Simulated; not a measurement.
**Geometry relaxation, with input and output: Hf17N12 (part 1 of 3)**

The run: geometry relaxation of Hf17N12 (defect cell, 29 atoms in the cell). Method and program: DFT PBE, scalar-relativistic, plane waves, PAW, spin-polarised.

The structure derives from a Materials Project entry. Figures and captions count atoms from 1; the log counts them from 0 in places.

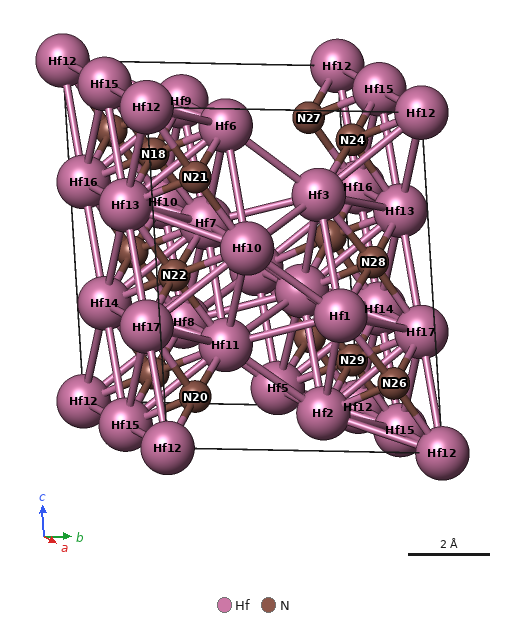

*The starting structure (ball-and-stick view of the cell of the calculation, seen slightly off an axis; atoms are numbered from 1 in the order of the input). An atom can appear more than once, as a periodic image.*

## Input
```yaml
crystal:
  lattice:
    - [6.397704, 0.0, 0.0]
    - [-1.599426, -0.923429, -7.754843]
    - [-1.599426, 8.310861, -1.0e-06]
  atoms:
    - { symbol: Hf, position: [0.0115407215, 0.6561326612, 0.4001839535], spin: 0.5 }
    - { symbol: Hf, position: [0.6839499792, 0.6689742629, 0.0692896143], spin: 0.5 }
    - { symbol: Hf, position: [0.8447345628, 0.6537185929, 0.7315196995], spin: 0.5 }
    - { symbol: Hf, position: [0.5192955277, 0.666781882, 0.4055052335], spin: 0.5 }
    - { symbol: Hf, position: [0.1803823923, 0.6575139762, 0.0743180128], spin: 0.5 }
    - { symbol: Hf, position: [0.816182, 0.338256, 0.926473] }
    - { symbol: Hf, position: [0.4881316009, 0.3412787224, 0.5964560328], spin: 0.5 }
    - { symbol: Hf, position: [0.149515, 0.338255, 0.259806] }
    - { symbol: Hf, position: [0.309308832, 0.3324896987, 0.9276633631], spin: 0.5 }
    - { symbol: Hf, position: [0.9811764278, 0.3397988056, 0.5882870991], spin: 0.5 }
    - { symbol: Hf, position: [0.649515, 0.338255, 0.259806] }
    - { symbol: Hf, position: [0.0, 0.0, 0.0] }
    - { symbol: Hf, position: [0.666667, 1.0e-06, 0.666667], spin: 0.5 }
    - { symbol: Hf, position: [0.333333, 0.999999, 0.333333] }
    - { symbol: Hf, position: [0.5, 0.0, 0.0], spin: 0.5 }
    - { symbol: Hf, position: [0.166667, 1.0e-06, 0.666667], spin: 0.5 }
    - { symbol: Hf, position: [0.833333, 0.999999, 0.333333] }
    - { symbol: "N", position: [0.49007, 0.164252, 0.796028] }
    - { symbol: "N", position: [0.156737, 0.164253, 0.462695] }
    - { symbol: "N", position: [0.823403, 0.164251, 0.129361] }
    - { symbol: "N", position: [0.99007, 0.164252, 0.796028] }
    - { symbol: "N", position: [0.656737, 0.164253, 0.462695] }
    - { symbol: "N", position: [0.323403, 0.164251, 0.129361] }
    - { symbol: "N", position: [0.6744716458, 0.8370855117, 0.87301715], spin: 0.5 }
    - { symbol: "N", position: [0.3419629274, 0.8354923837, 0.5436510211], spin: 0.5 }
    - { symbol: "N", position: [0.00993, 0.835748, 0.203972] }
    - { symbol: "N", position: [0.1752699365, 0.8317975327, 0.8697422834], spin: 0.5 }
    - { symbol: "N", position: [0.843263, 0.835747, 0.537305] }
    - { symbol: "N", position: [0.50993, 0.835748, 0.203972] }
magnetization:
  spin_polarized: true
basis:
  ecutwfc: 420
  fft_grid_basis: typed
kpoints:
  mp_grid: { grid: [2, 2, 2] }
hamiltonian:
  xc: pbe
  pseudopotentials: { kind: paw }
scf:
  occupations: { method: gaussian, width: 0.05 }
output:
  forces: true
  stress: false
  eigenvalues: false
  bader: false
  write_density: false
  volumetric_format: npy
  populations: true
relax:
  adjacent_minimum: "off"
  max_steps: 30
  f_tol: 0.05
```

Launch command:
```bash
dft run input.yaml --threads 4 --pin off --max-ram 10240MiB --backend cpu --events-out ev --progress --plain --runs-dir out
```

## The program's output
```
settings of this run that can trade accuracy for cost: output.eigenvalues: false. Do not mix this run's numbers with those of runs without the same settings; the input reference describes each key
Engine: dft, aarch64-unknown-linux-gnu
Pseudopotentials: kind: paw
Pseudopotential: Hf, paw, valence charge 26, recommended cutoff 420 eV (normal), Hf.paw
Pseudopotential: N, paw, valence charge 5, recommended cutoff 420 eV (normal), N.paw
Functional definition: PBE
  parameter kappa = 0.804
  parameter beta = 0.06672455060314922
  exchange = pbe_x(kappa = kappa, mu = beta*pi^2/3)
  correlation = pbe_c(beta = beta)
Crystal: 29 atoms, lattice volume = 412.328 Å³
Basis set: ecut = 420 eV, 8073 PW (Γ), exchange–correlation on 90×108×120 points (8 copies of the dense FFT grid, shifted against one another)
Bands: 306, of which v1, the nominal top of the filled ones, is band 251 counted from 1 (250 counted from 0)
Symmetry: 1 space group operations
Space group: P1 (ITA 1), of the structure as read, at distance tolerance 7.4e-5 Å
Magnetic group: BNS 1.1 (UNI 1), of the structure as read, at distance tolerance 7.4e-5 Å
k-points: 8
Non-local potential: Hf, projectors of the file, l = 0: 3, l = 1: 2, l = 2: 2, l = 3: 3
Non-local potential: N, projectors of the file, l = 0: 2, l = 1: 2, l = 2: 1
PAW form: soft (Blöchl's): semilocal exchange-correlation on the pseudo side does not see the compensation charge
PAW one-centre angular grid: Hf, 590 points (default); XC on 64 Gauss nodes
PAW one-centre angular grid: N, 110 points (default); XC on 64 Gauss nodes
Initial density: superposition of atomic densities (chi_scale 0.1, normalization cell, long waves kept (reshape's long-wave potential 0.95 eV rms))
Starting moments: Σ|m| = 7 μB on 14 of 29 sites
Initial wavefunctions: pseudopotential atomic-orbital guess
Functional: x = pbe(κ = 0.804, μ = 0.2195149727645171), c = pbe(β = 0.06672455060314922)
SCF iter   1: F=—  HF=-271932.865646 eV  |F-HF|=—  |Δ(HF+E_count)|=         —  Δρ=4.65e-2 (↑4.65e-2 ↓4.25e-2)  dr2=2.26e2  dr2_m=3.33e-1  M=2.296 μB ∫|m|=2.773 μB  β_m=0.30  ethr=3.10e-3  ⟨swp⟩=5.6  Hψ=14277  notcnv=0  defer=205
Mixer restart at iter 1: flushing history
preconditioner: auto → Kerker (q_TF=auto, 2.819 Å⁻¹)  [metal: Δε(μ)=0.044 eV  Ē_g=17.789 eV  σ=0.050 eV  W_gap=0.46  n_scr=152 (ndim 8)  ℏωp=39.6 eV  f_vac=0.016  D(μ)=8.39/eV (n_scr^D=50)]
spin=Collinear: Kerker preconditioning applied to the charge; magnetization (m = ρ↑ − ρ↓) channel mixes plain (no charge-response kernel on spin).
SCF iter   2: F=—  HF=-271923.713743 eV  |F-HF|=—  |Δ(HF+E_count)|=    9.15e0  Δρ=3.42e-2 (↑3.42e-2 ↓3.10e-2)  dr2=1.50e2  dr2_m=2.07e-1  M=1.995 μB ∫|m|=2.390 μB  β_m=0.65  ethr=3.10e-3  ⟨swp⟩=2.0  Hψ=5770  notcnv=0  defer=748
SCF iter   3: F=—  HF=-271910.108777 eV  |F-HF|=—  |Δ(HF+E_count)|=    1.36e1  Δρ=1.34e-2 (↑1.15e-2 ↓1.34e-2)  dr2=1.44e1  dr2_m=1.75e-2  M=1.082 μB ∫|m|=1.300 μB  β_m=0.65  ethr=3.10e-3  ⟨swp⟩=3.0  Hψ=8355  notcnv=0  defer=748
SCF iter   4: F=—  HF=-271908.717764 eV  |F-HF|=—  |Δ(HF+E_count)|=    1.39e0  Δρ=7.60e-3 (↑7.44e-3 ↓7.60e-3)  dr2=1.09e0  dr2_m=8.86e-3  M=1.237 μB ∫|m|=1.376 μB  β_m=0.60  ethr=2.87e-3  ⟨swp⟩=2.2  Hψ=8521  notcnv=0  defer=759
SCF iter   5: F=—  HF=-271908.774898 eV  |F-HF|=—  |Δ(HF+E_count)|=   5.71e-2  Δρ=4.37e-3 (↑4.09e-3 ↓4.37e-3)  dr2=4.01e-1  dr2_m=4.29e-3  M=1.427 μB ∫|m|=1.520 μB  β_m=0.79  ethr=2.17e-4  ⟨swp⟩=2.0  Hψ=8937  notcnv=0  defer=759
SCF iter   6: F=—  HF=-271909.025320 eV  |F-HF|=—  |Δ(HF+E_count)|=   2.50e-1  Δρ=2.34e-3 (↑2.11e-3 ↓2.34e-3)  dr2=1.39e-1  dr2_m=2.13e-3  M=1.762 μB ∫|m|=1.830 μB  β_m=0.76  ethr=7.99e-5  ⟨swp⟩=2.0  Hψ=7905  notcnv=0  defer=759
SCF iter   7: F=—  HF=-271909.005873 eV  |F-HF|=—  |Δ(HF+E_count)|=         —  Δρ=9.60e-4 (↑8.52e-4 ↓9.60e-4)  dr2=2.14e-2  dr2_m=1.36e-3  M=1.974 μB ∫|m|=2.054 μB  β_m=0.76  ethr=2.78e-5  ⟨swp⟩=2.1  Hψ=8328  notcnv=0  defer=757
Mixer restart at iter 7: flushing history
SCF iter   8: F=—  HF=-271909.014298 eV  |F-HF|=—  |Δ(HF+E_count)|=   8.43e-3  Δρ=6.52e-4 (↑6.12e-4 ↓6.52e-4)  dr2=1.20e-2  dr2_m=5.70e-4  M=2.030 μB ∫|m|=2.124 μB  β_m=0.84  ethr=4.27e-6  ⟨swp⟩=2.2  Hψ=9099  notcnv=0  defer=752
SCF iter   9: F=—  HF=-271909.017664 eV  |F-HF|=—  |Δ(HF+E_count)|=   3.37e-3  Δρ=4.11e-4 (↑3.29e-4 ↓4.11e-4)  dr2=5.89e-3  dr2_m=2.13e-4  M=2.060 μB ∫|m|=2.166 μB  β_m=0.79  ethr=2.39e-6  ⟨swp⟩=2.0  Hψ=8042  notcnv=0  defer=752
SCF iter  10: F=—  HF=-271909.017308 eV  |F-HF|=—  |Δ(HF+E_count)|=   3.56e-4  Δρ=1.97e-4 (↑1.48e-4 ↓1.97e-4)  dr2=1.82e-3  dr2_m=2.47e-5  M=2.092 μB ∫|m|=2.213 μB  β_m=0.87  ethr=1.17e-6  ⟨swp⟩=2.1  Hψ=8903  notcnv=0  defer=752
SCF iter  11: F=—  HF=-271909.017649 eV  |F-HF|=—  |Δ(HF+E_count)|=   3.41e-4  Δρ=1.16e-4 (↑9.23e-5 ↓1.16e-4)  dr2=5.83e-4  dr2_m=8.97e-6  M=2.093 μB ∫|m|=2.216 μB  β_m=0.93  ethr=3.63e-7  ⟨swp⟩=2.1  Hψ=8894  notcnv=0  defer=752
SCF iter  12: F=—  HF=-271909.017764 eV  |F-HF|=—  |Δ(HF+E_count)|=   1.15e-4  Δρ=9.81e-5 (↑8.90e-5 ↓9.81e-5)  dr2=2.87e-4  dr2_m=3.03e-6  M=2.096 μB ∫|m|=2.221 μB  β_m=0.80  ethr=1.16e-7  ⟨swp⟩=2.1  Hψ=7891  notcnv=0  defer=752
SCF iter  13: F=—  HF=-271909.017751 eV  |F-HF|=—  |Δ(HF+E_count)|=   1.37e-5  Δρ=3.91e-5 (↑3.51e-5 ↓3.91e-5)  dr2=6.83e-5  dr2_m=1.94e-6  M=2.098 μB ∫|m|=2.224 μB  β_m=0.80  ethr=5.72e-8  ⟨swp⟩=2.1  Hψ=8776  notcnv=0  defer=752
SCF iter  14: F=—  HF=-271909.017761 eV  |F-HF|=—  |Δ(HF+E_count)|=   9.95e-6  Δρ=2.86e-5 (↑2.49e-5 ↓2.86e-5)  dr2=2.50e-5  dr2_m=7.86e-7  M=2.097 μB ∫|m|=2.222 μB  β_m=0.75  ethr=1.25e-8  ⟨swp⟩=5.1  Hψ=16971  notcnv=0
SCF iter  15: F=-271909.017762 eV  HF=-271909.017763 eV  |F-HF|=9.44e-7  |Δ(HF+E_count)|=   2.00e-6  Δρ=1.19e-5 (↑1.03e-5 ↓1.19e-5)  dr2=3.70e-6  dr2_m=1.27e-7  M=2.095 μB ∫|m|=2.219 μB  ethr=4.97e-9  ⟨swp⟩=4.6  Hψ=15102  notcnv=0
SCF 1 converged in 15 iterations: F = -271909.017762 eV  dr2 = 3.70e-6
  greatest PAW one-centre occupation: 0.998 electrons in one spin orbital (limit 2), on the Hf atom at site 1 (counted from 0), in its partial waves of l = 0
relax step   1: F+E_penalty+E_count = -271909.01776170 eV  Δ(F+E_penalty+E_count) = +0.000e0 eV  max|allowed force component| = 2.028e0 eV/Å  Δτ_max = 0.0000 Å  (15 SCF iters, dr2 threshold 6.25e-5 eV, accepted)
Initial density: handed on by an earlier stage of this run
Starting moments: Σ|m| = 7 μB on 14 of 29 sites; this step starts from the density that it was given
Initial wavefunctions: those handed on with the density
iter 1 solved again at ethr=3.28e-4 eV; its pass at ethr=3.10e-3 eV (dr2=1.65e0 eV) is discarded
SCF iter   1: F=—  HF=-271909.845283 eV  |F-HF|=—  |Δ(HF+E_count)|=         —  Δρ=9.36e-3 (↑9.36e-3 ↓7.26e-3)  dr2=1.64e0  dr2_m=9.02e-2  M=1.882 μB ∫|m|=2.042 μB  β_m=0.30  ethr=3.28e-4  ⟨swp⟩=1.2  Hψ=16577  notcnv=0  defer=753
preconditioner: auto → Kerker (q_TF=auto, 2.819 Å⁻¹)  [metal: Δε(μ)=0.020 eV  Ē_g=17.918 eV  σ=0.050 eV  W_gap=0.22  n_scr=152 (ndim 8)  ℏωp=39.6 eV  f_vac=0.020  D(μ)=9.27/eV (n_scr^D=54)]
spin=Collinear: Kerker preconditioning applied to the charge; magnetization (m = ρ↑ − ρ↓) channel mixes plain (no charge-response kernel on spin).
SCF iter   2: F=—  HF=-271909.851124 eV  |F-HF|=—  |Δ(HF+E_count)|=   5.84e-3  Δρ=6.80e-3 (↑6.80e-3 ↓5.42e-3)  dr2=1.10e0  dr2_m=4.80e-2  M=1.893 μB ∫|m|=2.036 μB  β_m=0.65  ethr=3.26e-4  ⟨swp⟩=1.6  Hψ=4928  notcnv=0  defer=754
SCF iter   3: F=—  HF=-271909.749865 eV  |F-HF|=—  |Δ(HF+E_count)|=   1.01e-1  Δρ=1.18e-3 (↑1.18e-3 ↓1.05e-3)  dr2=7.83e-2  dr2_m=4.14e-4  M=1.887 μB ∫|m|=2.001 μB  β_m=0.67  ethr=2.18e-4  ⟨swp⟩=2.2  Hψ=8354  notcnv=0  defer=758
SCF iter   4: F=—  HF=-271909.745879 eV  |F-HF|=—  |Δ(HF+E_count)|=   3.99e-3  Δρ=8.20e-4 (↑8.20e-4 ↓7.79e-4)  dr2=1.49e-2  dr2_m=3.86e-4  M=1.883 μB ∫|m|=1.993 μB  β_m=0.64  ethr=1.56e-5  ⟨swp⟩=2.2  Hψ=9164  notcnv=0  defer=754
SCF iter   5: F=—  HF=-271909.747584 eV  |F-HF|=—  |Δ(HF+E_count)|=   1.71e-3  Δρ=3.27e-4 (↑3.00e-4 ↓3.27e-4)  dr2=3.50e-3  dr2_m=3.25e-5  M=1.883 μB ∫|m|=1.992 μB  β_m=0.68  ethr=2.97e-6  ⟨swp⟩=2.0  Hψ=8724  notcnv=0  defer=756
SCF iter   6: F=—  HF=-271909.747503 eV  |F-HF|=—  |Δ(HF+E_count)|=   8.13e-5  Δρ=1.56e-4 (↑1.56e-4 ↓1.44e-4)  dr2=1.02e-3  dr2_m=2.53e-6  M=1.886 μB ∫|m|=1.994 μB  β_m=0.81  ethr=6.97e-7  ⟨swp⟩=2.0  Hψ=7675  notcnv=0  defer=756
SCF iter   7: F=—  HF=-271909.747385 eV  |F-HF|=—  |Δ(HF+E_count)|=   1.18e-4  Δρ=5.75e-5 (↑5.22e-5 ↓5.75e-5)  dr2=1.70e-4  dr2_m=5.93e-7  M=1.887 μB ∫|m|=1.996 μB  β_m=0.90  ethr=2.04e-7  ⟨swp⟩=2.0  Hψ=8780  notcnv=0  defer=756
SCF iter   8: F=—  HF=-271909.747420 eV  |F-HF|=—  |Δ(HF+E_count)|=   3.53e-5  Δρ=4.12e-5 (↑3.88e-5 ↓4.12e-5)  dr2=6.41e-5  dr2_m=1.78e-7  M=1.886 μB ∫|m|=1.995 μB  β_m=0.75  ethr=3.38e-8  ⟨swp⟩=2.1  Hψ=8854  notcnv=0  defer=756
SCF iter   9: F=-271909.747383 eV  HF=-271909.747399 eV  |F-HF|=1.65e-5  |Δ(HF+E_count)|=   2.11e-5  Δρ=2.10e-5 (↑1.96e-5 ↓2.10e-5)  dr2=2.21e-5  dr2_m=9.24e-8  M=1.886 μB ∫|m|=1.994 μB  ethr=1.28e-8  ⟨swp⟩=3.2  Hψ=18551  notcnv=0
SCF 2 converged in 9 iterations: F = -271909.747383 eV  dr2 = 2.21e-5
  greatest PAW one-centre occupation: 0.998 electrons in one spin orbital (limit 2), on the Hf atom at site 3 (counted from 0), in its partial waves of l = 0
relax step   2: F+E_penalty+E_count = -271909.74738277 eV  Δ(F+E_penalty+E_count) = -7.296e-1 eV  max|allowed force component| = 8.236e-1 eV/Å  Δτ_max = 0.1995 Å  (9 SCF iters, dr2 threshold 1.00e-4 eV, accepted)
[... from here on the SCF iterations and repeated set-up lines of each step are left out, up to the last step ...]
SCF 3 converged in 47 iterations: F = -271909.842537 eV  dr2 = 3.01e-6
relax step   3: F+E_penalty+E_count = -271909.84253723 eV  Δ(F+E_penalty+E_count) = -9.515e-2 eV  max|allowed force component| = 4.809e-1 eV/Å  Δτ_max = 0.0804 Å  (47 SCF iters, dr2 threshold 4.24e-5 eV, accepted)
SCF 4 converged in 59 iterations: F = -271909.890424 eV  dr2 = 1.53e-8
relax step   4: F+E_penalty+E_count = -271909.89042368 eV  Δ(F+E_penalty+E_count) = -4.789e-2 eV  max|allowed force component| = 2.140e-1 eV/Å  Δτ_max = 0.0381 Å  (59 SCF iters, accepted)
SCF 5 converged in 14 iterations: F = -271909.897725 eV  dr2 = 4.67e-8
relax step   5: F+E_penalty+E_count = -271909.89772466 eV  Δ(F+E_penalty+E_count) = -7.301e-3 eV  max|allowed force component| = 1.323e-1 eV/Å  Δτ_max = 0.0291 Å  (14 SCF iters, accepted)
```

The run behind this (29 atoms in its input) took 33 min (wall time) on 4 threads of Arm Neoverse N1, with a peak memory of 3.5 GiB. The host was shared, and the program was a development build.
